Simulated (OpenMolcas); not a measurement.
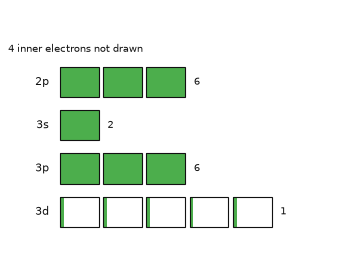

Fig. 1: The outer shells of the leading configuration of the lowest level: a box for each of the 2l + 1 orbitals, shaded by the share of the shell that is filled, with the electron count at the right.

Multiconfigurational calculation, with input and output: Ti³⁺

System: Ti³⁺, among 6 point charges of −1.3 e at 2.03 Å, octahedron (Oh), whose field is part of the energies.
Method: state-averaged CASSCF, active space 1 electron in the shell 3d, basis ANO-RCC-VDZP, DKH2 scalar Hamiltonian, spin-orbit coupling by RASSI with atomic mean-field integrals (OpenMolcas).

**The input**
```
&GATEWAY
Coord
1

Ti 0.0 0.0 0.0
Basis=ANO-RCC-VDZP
Group=XYZ
NoMove
AngMom=0.0 0.0 0.0
AMFI
XField
3 Angstrom 0
2.030000 0.000000 0.000000 -1.300000
0.000000 2.030000 0.000000 -1.300000
0.000000 0.000000 2.030000 -1.300000
&SEWARD
&RASSCF
FileOrb=start.orb
Symmetry=1
Spin=2
nActEl=1 0 0
Inactive=3 6
Ras2=5 0
CIRoot=5 5 1
SDav=5
CIMx=300
Iter=120 100
PrWF=0.3
OrbListing=Nothing
MaxOrb=0
>>> COPY $Project.JobIph JOB001
&RASSI
NrOfJobIphs=1 5
1 2 3 4 5
IphNames
JOB001
EJob
SpinOrbit
DIPRint=1.0
SOCoupling=1000.0
Subsets=2
Property=9
'ANGMOM' 1 'ANGMOM' 2 'ANGMOM' 3 'MLTPL  1' 1 'MLTPL  1' 2 'MLTPL  1' 3
'AMFI' 1 'AMFI' 2 'AMFI' 3
SOProperty=3
'ANGMOM' 1 'ANGMOM' 2 'ANGMOM' 3
```

The file start.orb holds starting orbitals from an earlier step. A driver script formed the levels outside the program, from RASSI's spin-orbit matrix and the active-space energies, averaged over the components of each term or state.

Launched with:
```bash
OMP_NUM_THREADS=1 MOLCAS_MEM=1689 MOLCAS_PROJECT=a pymolcas a.inp > a.log  # once for each step of the input, in one work folder
```

**Output (extracts)**
```
--- SEWARD ---
Basis set label: TI.ANO-RCC...5S4P2D1F.

      Electronic valence basis set:
      ------------------
      Associated Effective Charge  22.000000 au
      Associated Actual Charge     22.000000 au
      Nuclear Model: Point charge

      Shell  nPrim  nBasis  Cartesian Spherical Contaminant
         s      21       5        X
         p      15       4        X
         d      10       2                 X
         f       6       1                 X
                  Relativistic Douglas-Kroll-Hess integrals:
                    - DKH order of Hamiltonian: 2
                    - DKH order of Properties : 0
                  Atomic mean-field integrals
--- RASSCF ---
Wave function specifications:
      -----------------------------

      Number of closed shell electrons          18
      Number of electrons in active shells       1
      Max number of holes in RAS1 space          0
      Max nr of electrons in RAS3 space          0
      Number of inactive orbitals                9
      Number of active orbitals                  5
      Number of secondary orbitals              20
      Spin quantum number                      0.5
      State symmetry                             1
Orbital specifications:
      -----------------------

      Symmetry species                           1   2
                                                ag  au
      Frozen orbitals                            0   0
      Inactive orbitals                          3   6
      Active orbitals                            5   0
      RAS1 orbitals                              0   0
      RAS2 orbitals                              5   0
      RAS3 orbitals                              0   0
      Secondary orbitals                         7  13
      Deleted orbitals                           0   0
      Number of basis functions                 15  19
      Number of CSFs                             5
      Number of root(s) required                 5
      Iter CI   SX   CI       RASSCF       Energy    max ROT     max BLB   max BLB  Level Ln srch  Step   QN
          iter iter root      energy       change     param      element    value   shift minimum  type update
 Nr of preliminary CI iterations:   1
        1   1    5    0  -857.10351009    0.00E+00  -2.04E-01*   4  10 2 -2.33E-01*  0.37   0.00    SX    NO
        2   1    5    0  -857.17972003   -7.62E-02*  2.49E-02    6  12 2  5.09E-02*  0.47   0.00    SX    NO
        3   1    4    0  -857.18155810   -1.84E-03*  8.69E-03    6  12 2  6.44E-03*  0.47   0.00    SX    NO
        4   1    4    0  -857.18167662   -1.19E-04*  2.18E-03    5  11 2  2.32E-03*  0.47   0.00    SX    NO
        5   1    4    0  -857.18168581   -9.19E-06*  9.49E-04    5  11 2  5.92E-04*  0.47   1.39    QN   YES
        6   1    3    0  -857.18168662   -8.10E-07*  1.90E-05    5   8 2 -2.73E-05   0.48   1.01    QN   YES
        7   1    3    0  -857.18168662   -9.17E-10  -4.82E-06    5   8 2 -7.49E-06   0.48   1.33    QN   YES
      Convergence after  7 iterations
        8   1    3    0  -857.18168662   -6.81E-11  -4.82E-06    4   7 2 -2.38E-07   0.48   1.33    QN   YES
      Natural orbitals and occupation numbers for root  1
      sym 1:   1.000000   0.000000   0.000000   0.000000   0.000000
      Natural orbitals and occupation numbers for root  2
      sym 1:  -0.000000   1.000000   0.000000   0.000000  -0.000000
      Natural orbitals and occupation numbers for root  3
      sym 1:  -0.000000   0.000000   0.000000   1.000000   0.000000
::    RASSCF root number  1 Total energy:   -857.19001660
::    RASSCF root number  2 Total energy:   -857.19001660
::    RASSCF root number  3 Total energy:   -857.19001660
::    RASSCF root number  4 Total energy:   -857.16919165
::    RASSCF root number  5 Total energy:   -857.16919165
--- RASSI ---
SPIN-FREE ENERGIES:
  (Shifted by EMIN (a.u.) =       -857.1900166004)

 SF State       Relative EMIN(au)   Rel lowest level(eV)    D:o, cm**(-1)      L_eff

     1             0.0000000000        0.0000000000              0.0000         2.0
     2             0.0000000000        0.0000000000              0.0000         2.0
     3             0.0000000000        0.0000000000              0.0000         2.0
     4             0.0208249486        0.5666757212           4570.5479         2.0
     5             0.0208249486        0.5666757212           4570.5479         2.0
     Dipole printing threshold changed to   1.00000000E+00
Eigenvalues of complex Hamiltonian:
   -----------------------------------
  (Shifted by EMIN (a.u.) =       -857.1900166004)

 SO State       Relative EMIN(au)   Rel lowest level(eV)    D:o, cm**(-1)     J-value

     1            -0.0003692327        0.0000000000              0.0000         1.7
     2            -0.0003692327        0.0000000000              0.0000         1.6
     3            -0.0003692327        0.0000000000              0.0000         1.4
     4            -0.0003692327        0.0000000000              0.0000         1.3
     5             0.0006708770        0.0283028242            228.2777         2.0
     6             0.0006708770        0.0283028242            228.2777         2.0
     7             0.0208587428        0.5776426398           4659.0021         2.1
     8             0.0208587428        0.5776426398           4659.0021         2.1
     9             0.0208587428        0.5776426398           4659.0021         1.2
    10             0.0208587428        0.5776426398           4659.0021         1.2
Weights of the five most important spin-orbit-free states for each spin-orbit state.

 SO State  Total energy (au)           Spin-free states, spin, and weights
 -------------------------------------------------------------------------------------------------------
    1        -0.000369       3 0.5  0.6656    2 0.5  0.1666    1 0.5  0.1663    5 0.5  0.0012    4 0.5  0.0004
    2        -0.000369       2 0.5  0.5240    1 0.5  0.2541    3 0.5  0.2203    5 0.5  0.0010    4 0.5  0.0006
    3        -0.000369       3 0.5  0.4453    1 0.5  0.4110    2 0.5  0.1421    4 0.5  0.0010    5 0.5  0.0006
    4        -0.000369       1 0.5  0.4998    2 0.5  0.4986    4 0.5  0.0012    5 0.5  0.0004    3 0.5  0.0000
    5         0.000671       1 0.5  0.3333    3 0.5  0.3333    2 0.5  0.3333    5 0.5  0.0000    4 0.5  0.0000
    6         0.000671       2 0.5  0.3333    1 0.5  0.3333    3 0.5  0.3333    5 0.5  0.0000    4 0.5  0.0000
    7         0.020859       5 0.5  0.9984    3 0.5  0.0008    2 0.5  0.0008    1 0.5  0.0000    4 0.5  0.0000
    8         0.020859       5 0.5  0.9984    3 0.5  0.0008    2 0.5  0.0008    1 0.5  0.0000    4 0.5  0.0000
    9         0.020859       4 0.5  0.9984    1 0.5  0.0011    2 0.5  0.0003    3 0.5  0.0003    5 0.5  0.0000
   10         0.020859       4 0.5  0.9984    1 0.5  0.0011    2 0.5  0.0003    3 0.5  0.0003    5 0.5  0.0000
 -------------------------------------------------------------------------------------------------------
```

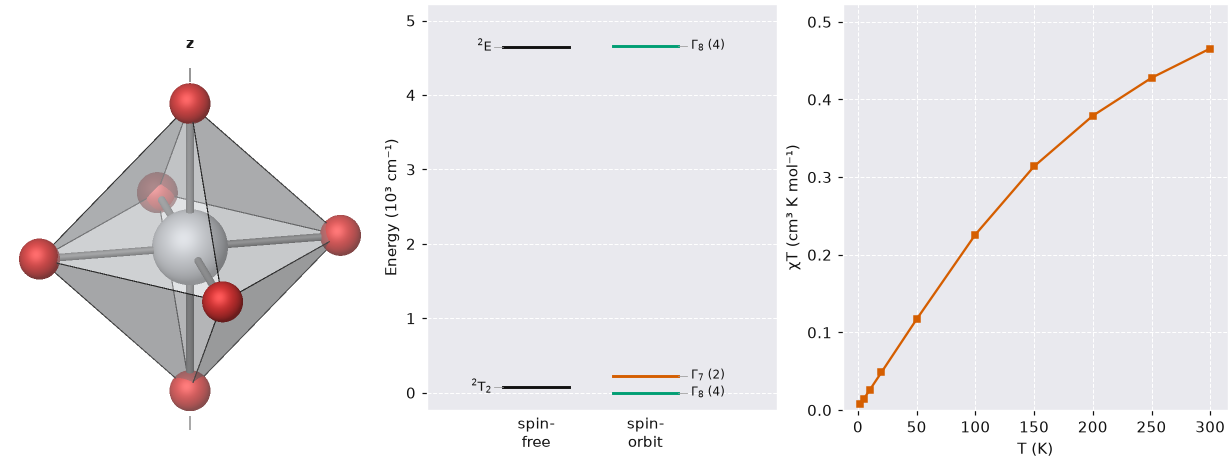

Fig. 2: Ti³⁺ (3d) among 6 point charges of −1.3 e at 2.03 Å, arranged as: octahedron (Oh), with its levels and susceptibility. Labels give the representation in O, Td, D4 or D3 as the site allows (double group for half-integer spin) where it could be assigned and, in brackets, the degeneracy; spin-free states, where drawn, share the zero of the spin-orbit levels. Powder susceptibility by Van Vleck's formula. The ground level is Γ₈, 4-fold degenerate, 100 % from states of spin multiplicity 2. The next level lies at 228 cm⁻¹ (Γ₇). The lowest spin-free state is ²T₂, from the free-ion D term; of the same spin there follows at 4,570 cm⁻¹ (²E) above it. A ligand-field fit to the spin-free states gives |10Dq| = 4,570 cm⁻¹. χT is 0.00763 cm³ K mol⁻¹ at 2 K and 0.466 at 300 K, an effective moment of 1.93 μB.

**Results in brief**

| quantity | value |
| --- | --- |
| outcome | converged |
| energy of the lowest spin-free term | −857.19002 hartree |
| energy of the lowest spin-orbit level | −857.19039 hartree |
| largest spread among components of a term | 0.0 cm⁻¹ |
| hardware | 1 CPU thread, shared host |
| wall time | 1.5 s |

**Notes**

To bear in mind: point charges lack covalency, field too small at true ligand charges.
